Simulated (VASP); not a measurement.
# Lattice of MnS (Alabandite) across functionals and dispersion corrections

How close do the usual functionals, with and without dispersion, come to the cell of MnS (Alabandite)? The levels: PBE, LDA, r2SCAN and PBE + D3(BJ). LASPH is on for some levels and off for others; the table marks which. The start is a cell from a database of measured crystal structures.

Main program and level: VASP 6.6.1; PBE, spin-polarised from a ferromagnetic start (one magnetic atom a cell); plane waves and PAW (Mn_pv, S), in the first sound run; inputs show where later runs differ.

The experiments to compare with:

“Selective orbital imaging of excited states with x-ray spectroscopy: the example of alpha-MnS” (2021, arxiv:2101.01947) reports for MnS, rock salt, by powder X-ray diffraction (ground crystallites grown by iodine chemical vapor transport): lattice constant a (cubic lattice constant) 5.224 Å [Measured on a few ground crystallites selected from the growth batch; measurement …].

This is a report of a sequence of runs, with most program output left out.

## 1. The starting structure

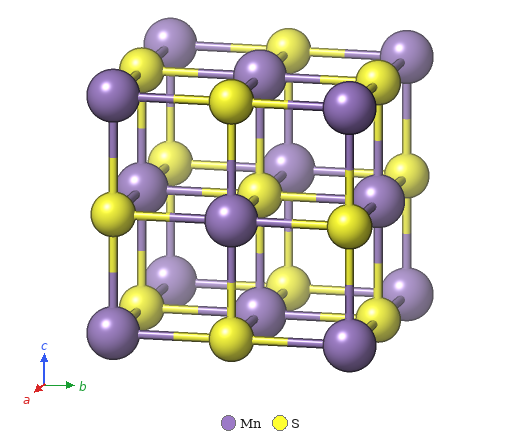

The cell as given, slightly off an axis (manganese light purple, sulfur yellow). This picture shows the conventional cell, with its axes. Some periodic images of atoms are drawn too.

## 2. Relaxation with PBE

Properties are meant for the cell that this level of theory prefers, so cell and atoms are relaxed first (ISIF = 3) until forces and stress are small; EDIFFG sets the threshold. PBE, the usual starting point, adds the gradient of the density.

File INCAR:

```
SYSTEM = MnS
PREC = Accurate
ENCUT = 520
EDIFF = 1E-06
NELM = 100
ISMEAR = -1
SIGMA = 0.05
LREAL = .FALSE.
ALGO = Normal
GGA = PE
NBANDS = 19
ISPIN = 2
MAGMOM = 4 0
LMAXMIX = 4
LORBIT = 11
LWAVE = .FALSE.
LCHARG = .FALSE.
KPAR = 2
IBRION = 2
NSW = 60
ISIF = 3
EDIFFG = -0.01
```

File POSCAR:

```
MnS
1.0
    0.0000000000      2.6122500000      2.6122500000
    2.6122500000      0.0000000000      2.6122500000
    2.6122500000      2.6122500000      0.0000000000
Mn S
1 1
Direct
    0.0000000000      0.0000000000      0.0000000000
    0.5000000000      0.5000000000      0.5000000000
```

File KPOINTS:

```
Automatic mesh
0
Gamma
6 6 6
0 0 0
```

The projector-augmented-wave data sets are Mn_pv and S (PBE family, release 64).

On the command line:

```sh
$ mpirun -np 2 vasp_std
```

It took 44 s on 2 MPI ranks of AMD EPYC 7R43, shared host; peak memory 0.27 GiB; 87 s of CPU time.

The cell holds one magnetic atom, so no antiferromagnetic order fits into it. Experiment finds antiferromagnetic order in this phase (below 150 K, arxiv:1108.4537), so this ferromagnetic run describes another state. The k-mesh is coarse for a metal. LASPH is off, so gradient terms of the non-spherical density inside the spheres are left out; for open d or f shells this can shift gaps and moments. The run keeps the 48 symmetry operations of its start, so it cannot find a distortion of lower symmetry.

Relaxation path:

| step | energy less that of the first step (eV) | largest force (eV/Å) | pressure (GPa) | volume (Å³) |
| --- | --- | --- | --- | --- |
| 1 | 0.0000 | 0.0000 | -4.07 | 35.65 |
| 2 | -0.0320 | 0.0000 | -0.47 | 33.37 |
| 3 | -0.0324 | 0.0000 | 0.01 | 33.07 |

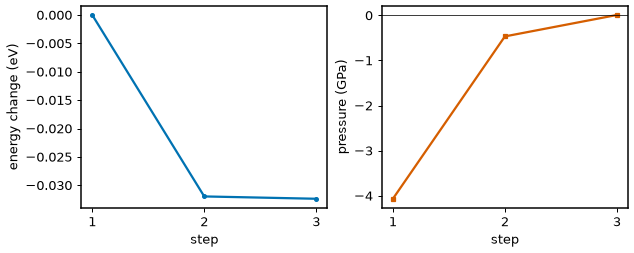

Energy and pressure along the relaxation.

| conventional cell, symmetrised | before | after | change |
| --- | --- | --- | --- |
| a (Å) | 5.224 | 5.095 | -2.5 % |
| b (Å) | 5.224 | 5.095 | -2.5 % |
| c (Å) | 5.224 | 5.095 | -2.5 % |
| volume (Å³/atom) | 17.83 | 16.53 | -7.2 % |

The relaxed structure:

```
Mn S
1.0
     0.00000    2.54756    2.54756
     2.54756    0.00000    2.54756
     2.54756    2.54756    0.00000
Mn S
1 1
Direct
  0.00000 0.00000 0.00000
  0.50000 0.50000 0.50000
```

This step gave:

| Item | Value |
| --- | --- |
| electrons | 19 |
| bands | 19 |
| irreducible k-points | 16 |
| symmetry operations | 48 |
| free energy (TOTEN) | -14.10 eV |
| energy at zero smearing | -14.10 eV |
| Fermi energy | 7.435 eV |
| pressure | 0.008671 GPa |
| moment of the cell, from the last line of the log | 4.489 μB |
| metallic | yes |
| SCF cycles over all ionic steps | 33 |

Spin moment in the PAW sphere by atom:

| atom | spin moment in the PAW sphere (μB) |
| --- | --- |
| Mn1 | 4.10 |
| S2 | 0.08 |

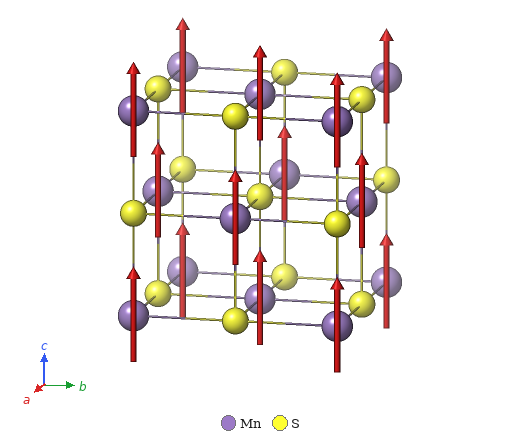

Spin moment in the PAW sphere as arrows, the longest 4.10 μB. Up and down stand for the sign. Arrows give size and sign along the axis of quantisation, drawn up and down the page. Some periodic images of atoms are drawn too.

It ends with forces that vanish by symmetry and a pressure of 0.01 GPa. The volume lies -7.2 % from that of the database's start, which holds the thermal and zero-point expansion of its experiment. The conventional cell has a = 5.095 Å. Against its usual tendency, PBE gives a cell smaller than the listed one. The largest moment is 4.10 μB.

## 3. Relaxation with LDA

This step: LDA, spin-polarised from a ferromagnetic start (one magnetic atom a cell); plane waves and PAW (Mn_pv, S) (VASP 6.6.1).

LDA, the lowest rung, knows the local density alone.

INCAR: that of step 2 with these lines changed.

```diff
@@ -9,3 +9,3 @@
 ALGO = Normal
-GGA = PE
+GGA = CA
 NBANDS = 19
```

POSCAR is that of step 2.

KPOINTS is that of step 2.

On the command line:

```sh
$ mpirun -np 2 vasp_std
```

It took 78 s on 2 MPI ranks; peak memory 0.26 GiB; 2.6 min of CPU time.

The PAW data sets were made with PBE, though LDA sets exist; this is a small mismatch. After so large a change of volume the plane waves of the start cell no longer fit, so the final stress carries a basis-set error.

The steps of the relaxation:

| step | energy less that of the first step (eV) | largest force (eV/Å) | pressure (GPa) | volume (Å³) |
| --- | --- | --- | --- | --- |
| 1 | 0.0000 | 0.0000 | -12.81 | 35.65 |
| 2 | -0.3889 | 0.0000 | -6.36 | 28.79 |
| 3 | -0.2983 | 0.0000 | 14.68 | 24.73 |
| 4 | -0.4194 | 0.0000 | -0.29 | 27.39 |
| 5 | -0.4192 | 0.0000 | 0.60 | 27.24 |
| 6 | -0.4193 | 0.0000 | -0.44 | 27.45 |
| 7 | -0.4194 | 0.0000 | -0.06 | 27.36 |

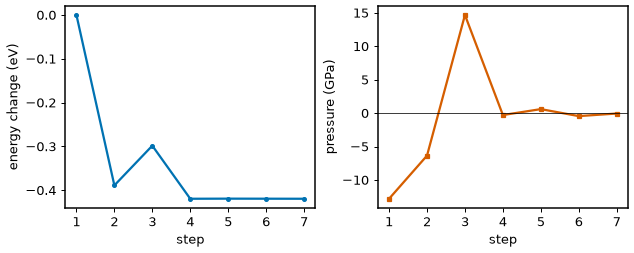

Energy and pressure along the relaxation.

| conventional cell, symmetrised | before | after | change |
| --- | --- | --- | --- |
| a (Å) | 5.224 | 4.783 | -8.4 % |
| b (Å) | 5.224 | 4.783 | -8.4 % |
| c (Å) | 5.224 | 4.783 | -8.4 % |
| volume (Å³/atom) | 17.83 | 13.68 | -23.3 % |

The relaxed structure:

```cif
data_structure
_symmetry_space_group_name_H-M 'P 1'
_symmetry_Int_Tables_number 1
_cell_length_a 3.3823
_cell_length_b 3.3823
_cell_length_c 3.3823
_cell_angle_alpha 60.000
_cell_angle_beta 60.000
_cell_angle_gamma 60.000
_cell_volume 27.36
loop_
_atom_site_label
_atom_site_type_symbol
_atom_site_fract_x
_atom_site_fract_y
_atom_site_fract_z
_atom_site_occupancy
Mn1 Mn 0.00000 0.00000 0.00000 1
S2 S 0.50000 0.50000 0.50000 1
```

This step gave:

| Item | Value |
| --- | --- |
| free energy (TOTEN) | -15.42 eV |
| energy at zero smearing | -15.42 eV |
| Fermi energy | 9.290 eV |
| pressure | -0.05886 GPa |
| moment of the cell, from the last line of the log | 3.445 μB |
| SCF cycles over all ionic steps | 73 |

Spin moment in the PAW sphere by atom:

| atom | spin moment in the PAW sphere (μB) |
| --- | --- |
| Mn1 | 3.20 |
| S2 | 0.05 |

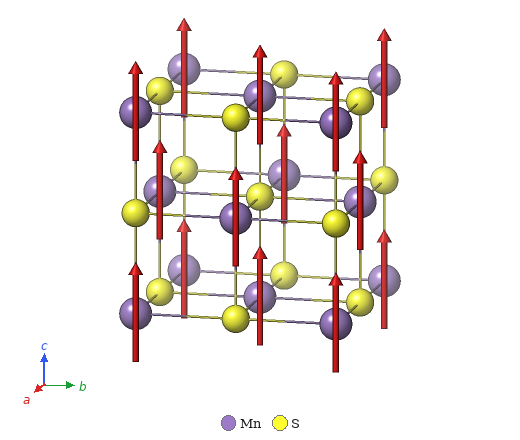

Spin moment in the PAW sphere as arrows, the longest 3.2 μB. Up and down stand for the sign. Arrows give size and sign along the axis of quantisation, drawn up and down the page. Some periodic images of atoms are drawn too.

It ends at 13.68 Å³/atom, -23.3 % from the start, with -0.06 GPa left. The conventional cell has a = 4.783 Å. The largest moment is 3.20 μB. That is far more than a functional's usual error.

## 4. Relaxation with r2SCAN

This step: r2SCAN, spin-polarised from a ferromagnetic start (one magnetic atom a cell); plane waves and PAW (Mn_pv, S) (VASP 6.6.1).

r2SCAN adds the kinetic-energy density, costs more than a GGA and is run with LASPH.

INCAR: that of step 3 with these lines changed.

```diff
@@ -9,3 +9,4 @@
 ALGO = Normal
-GGA = CA
+METAGGA = R2SCAN
+LASPH = .TRUE.
 NBANDS = 19
```

POSCAR is that of step 3.

KPOINTS is that of step 3.

On the command line:

```sh
$ mpirun -np 2 vasp_std
```

It took 2.5 min on 2 MPI ranks; peak memory 0.3 GiB; 5.1 min of CPU time.

The PAW data sets were made with PBE, which is usual practice but a small mismatch for other functionals.

Relaxation path:

| step | energy less that of the first step (eV) | largest force (eV/Å) | pressure (GPa) | volume (Å³) |
| --- | --- | --- | --- | --- |
| 1 | 0.0000 | 0.0000 | -0.45 | 35.65 |
| 2 | -0.0004 | 0.0000 | 0.08 | 35.39 |

| conventional cell, symmetrised | before | after | change |
| --- | --- | --- | --- |
| a (Å) | 5.224 | 5.212 | -0.2 % |
| b (Å) | 5.224 | 5.212 | -0.2 % |
| c (Å) | 5.224 | 5.212 | -0.2 % |
| volume (Å³/atom) | 17.83 | 17.70 | -0.7 % |

Final coordinates:

```cif
data_structure
_symmetry_space_group_name_H-M 'P 1'
_symmetry_Int_Tables_number 1
_cell_length_a 3.6853
_cell_length_b 3.6853
_cell_length_c 3.6853
_cell_angle_alpha 60.000
_cell_angle_beta 60.000
_cell_angle_gamma 60.000
_cell_volume 35.39
loop_
_atom_site_label
_atom_site_type_symbol
_atom_site_fract_x
_atom_site_fract_y
_atom_site_fract_z
_atom_site_occupancy
Mn1 Mn 0.00000 0.00000 0.00000 1
S2 S 0.50000 0.50000 0.50000 1
```

It ends at 17.70 Å³/atom, -0.7 % from the start, with 0.08 GPa left. The conventional cell has a = 5.212 Å. The largest moment is 4.49 μB.

## 5. Relaxation with PBE + D3(BJ)

This step: PBE with D3(BJ), spin-polarised from a ferromagnetic start (one magnetic atom a cell); plane waves and PAW (Mn_pv, S) (VASP 6.6.1).

A dispersion term adds the long-range attraction that semilocal functionals lack. D3 with Becke-Johnson damping keeps a finite attraction at short range.

INCAR: that of step 4 with these lines changed.

```diff
@@ -9,4 +9,4 @@
 ALGO = Normal
-METAGGA = R2SCAN
-LASPH = .TRUE.
+GGA = PE
+IVDW = 12
 NBANDS = 19
```

POSCAR is that of step 4.

KPOINTS is that of step 4.

On the command line:

```sh
$ mpirun -np 2 vasp_std
```

It took 2.4 min on 2 MPI ranks; peak memory 0.3 GiB.

Step by step:

| step | energy less that of the first step (eV) | largest force (eV/Å) | pressure (GPa) | volume (Å³) |
| --- | --- | --- | --- | --- |
| 1 | 0.0000 | 0.0000 | -7.76 | 35.65 |
| 2 | -0.0955 | 0.0000 | 51.13 | 31.38 |
| 3 | -0.0298 | 0.0000 | -6.89 | 35.00 |
| 4 | -0.0497 | 0.0000 | -6.15 | 34.51 |
| 5 | -0.1005 | 0.0000 | -3.99 | 32.92 |
| 6 | -0.1157 | 0.0000 | -2.26 | 32.14 |
| 7 | -0.1195 | 0.0000 | -0.79 | 31.76 |
| 8 | -0.1186 | 0.0000 | 3.86 | 31.57 |
| 9 | -0.1197 | 0.0000 | 0.07 | 31.68 |

| conventional cell, symmetrised | before | after | change |
| --- | --- | --- | --- |
| a (Å) | 5.224 | 5.023 | -3.9 % |
| b (Å) | 5.224 | 5.023 | -3.9 % |
| c (Å) | 5.224 | 5.023 | -3.9 % |
| volume (Å³/atom) | 17.83 | 15.84 | -11.1 % |

Final coordinates:

```cif
data_structure
_symmetry_space_group_name_H-M 'P 1'
_symmetry_Int_Tables_number 1
_cell_length_a 3.5518
_cell_length_b 3.5518
_cell_length_c 3.5518
_cell_angle_alpha 60.000
_cell_angle_beta 60.000
_cell_angle_gamma 60.000
_cell_volume 31.68
loop_
_atom_site_label
_atom_site_type_symbol
_atom_site_fract_x
_atom_site_fract_y
_atom_site_fract_z
_atom_site_occupancy
Mn1 Mn 0.00000 0.00000 0.00000 1
S2 S 0.50000 0.50000 0.50000 1
```

Spin moment in the PAW sphere by atom:

| atom | spin moment in the PAW sphere (μB) |
| --- | --- |
| Mn1 | 4.05 |
| S2 | 0.08 |

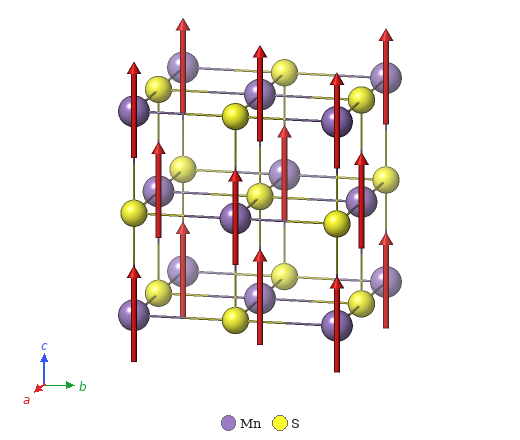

Spin moment in the PAW sphere as arrows, the longest 4.05 μB. Up and down stand for the sign. Arrows give size and sign along the axis of quantisation, drawn up and down the page. Some periodic images of atoms are drawn too.

It ends at 15.84 Å³/atom, -11.1 % from the start, with 0.07 GPa left. The conventional cell has a = 5.023 Å. The largest moment is 4.05 μB. Against plain PBE, the dispersion term moves a by -1.4 %.

## 6. The cells as a table

This step: relaxed cells at several levels; plane waves and PAW (VASP 6.6.1).

No new run; the numbers come from the runs before.

Lengths are those of the conventional cell; cost is the wall time of each run, as given at its step, times its ranks, without the set-up around it; LASPH differs between rows, which moves results and costs too. Results by level, by row:

| level | volume (Å³/atom) | change from the start (%) | a (Å) | largest site moment (μB) | cost (core minutes) | LASPH |
| --- | --- | --- | --- | --- | --- | --- |
| PBE | 16.53 | -7.2 | 5.095 | 4.102 | 1.47 | off |
| LDA | 13.68 | -23.3 | 4.783 | 3.2 | 2.6 | off |
| r2SCAN | 17.7 | -0.7 | 5.212 | 4.488 | 5.1 | on |
| PBE + D3(BJ) | 15.84 | -11.1 | 5.023 | 4.055 | 4.84 | off |

## 7. Outcome

```json
{"volume, PBE": "16.53 Å³/atom", "volume, LDA": "13.68 Å³/atom", "volume, r2SCAN": "17.70 Å³/atom", "volume, PBE + D3(BJ)": "15.84 Å³/atom"}
```

**Reading.** For MnS (Alabandite) the levels give volumes between 13.68 Å³/atom (LDA) and 17.70 Å³/atom (r2SCAN), a spread of 29.4 %, while the cost of the finished runs spans a factor of 3.5. Within 1 % of experiment on every length: r2SCAN. The nearest is r2SCAN. Thermal and zero-point expansion, often some tenths of a per cent in length, bear on this order: with the measured lengths lowered by an assumed 0.4 % the nearest is still r2SCAN. The costs hold the number of ionic steps as well as the price of the functional. Adding D3(BJ) to PBE changes the volume by -4.2 % (a by -1.4 %). Within 0.02 Å all end in space group Fm-3m; the runs can't lower the symmetry of the start. The k-sampling is coarse for a metal, so the Fermi level, moments, pressures and the shape of the cell carry errors. Only the typed magnetic starts were tried, so the magnetic ground state may differ and with it the other results. Only ferromagnetic starts were used, while the crystal orders antiferromagnetically, so what depends on the order belongs to another state. LASPH is on for some levels and off for others, so differences between them are not the functional's alone. The largest site moment differs between levels, from 3.20 μB (LDA) to 4.49 μB (r2SCAN); larger moments and larger volumes go together in magnets, so the two can't be judged apart. Each is a single relaxation on the plane waves of the start cell, so larger changes of volume carry a basis-set error that was not tested here.

Computed beside measured:

| quantity | measured | PBE | LDA | r2SCAN | PBE + D3(BJ) |
| --- | --- | --- | --- | --- | --- |
| lattice constant a (Å) | 5.224 | 5.095 (-2.5 %) | 4.783 (-8.4 %) | 5.212 (-0.2 %) | 5.023 (-3.8 %) |

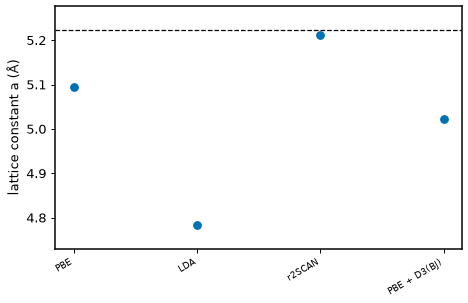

The lattice constant a by level; the dashed line is the measured value.

Measured values from arxiv:2101.01947 (2021).

How well it matches: For the lattice constant a, of the levels listed nearest comes r2SCAN (-0.2 %) and farthest LDA (-8.4 %). The runs are ferromagnetic and the sample is antiferromagnetic, so the match is not graded. For lattice constants the calculation has a static lattice, without zero-point motion or thermal expansion.

[Lines on the potential files, build, host, timing and source positions are cut from VASP's logs without a mark.]

[Logs are printed without paths, hosts, clocks, repeated set-up lines and the standing remarks that a program may print on its own settings, such as how far it seeks lower states.]

[Hosts, paths, dates, database ids (printed as entryN), source tags and the programs' standing remarks are cut or masked in the printed files.]

[A measured line is paired with the nearest computed mode of its activity, which favours agreement.]

[In band tables of VASP the shares of atoms and orbitals are scaled to a sum of 1 inside the atoms' spheres.]
